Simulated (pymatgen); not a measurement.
# K₂Ni₃S₄ seen with X-rays and with neutrons

K₂Ni₃S₄ in the orthorhombic space group Fddd, with a = 5.723 Å, b = 10.040 Å and c = 26.059 Å. Both patterns were computed from this one structure by kinematic theory, for Cu Kα radiation (1.5418 Å) and neutrons of 1.909 Å (nuclear scattering alone). The axis Q = 4π sin θ/λ doesn’t depend on the wavelength, so lines of the same planes stand at the same place.

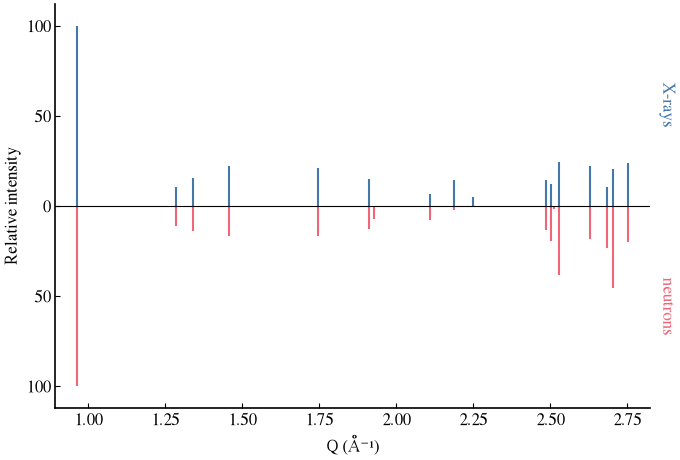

(004), at d = 6.515 Å, is the strongest line with both in the range shown. (224) goes from 20 % with X-rays to 46 % with neutrons. X-rays scatter from electrons, so Ni with 28 of them outweighs S with 16, and the atoms' scattering falls off towards high Q. Neutrons scatter from nuclei, without such a fall-off, and with scattering lengths that have nothing to do with the number of electrons: 10.3 fm for Ni, 3.7 fm for K and 2.8 fm for S. Both patterns are scaled to their strongest line in the range shown; lines under about 2 % are missing.

Measured cost of the runs behind these results (pymatgen, K2Ni3S4), all on 1 thread of Arm Neoverse V1, shared host:

| run | wall time |
| --- | --- |
| X-ray powder pattern | 1.4 s |
| neutron powder pattern | 1.4 s |
